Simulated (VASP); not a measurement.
# Vibrational modes of NbAs

NbAs, tetragonal, space group I4₁md (No. 109), a = 3.411 Å and c = 11.406 Å. Drawn is one of the zone-centre modes. The arrows give direction and relative size of each atom's displacement. Modes computed with PBEsol+D3(BJ) in VASP (10 × 10 × 10 k-points), at the computed lattice constants.

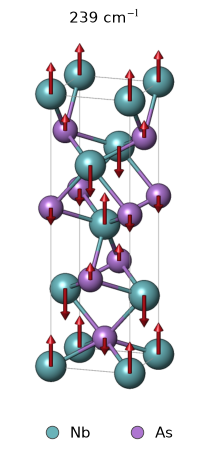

The mode at 239 cm⁻¹: Nb has 80 % of the kinetic energy.

Cost of the run (VASP, finite displacements, PBEsol+D3(BJ), NbAs, 4 atoms, k-mesh 10×10×10, cutoff 450 eV): 4.3 min of wall time on 16 MPI ranks of AMD EPYC 7R43 (Zen 3), shared host.
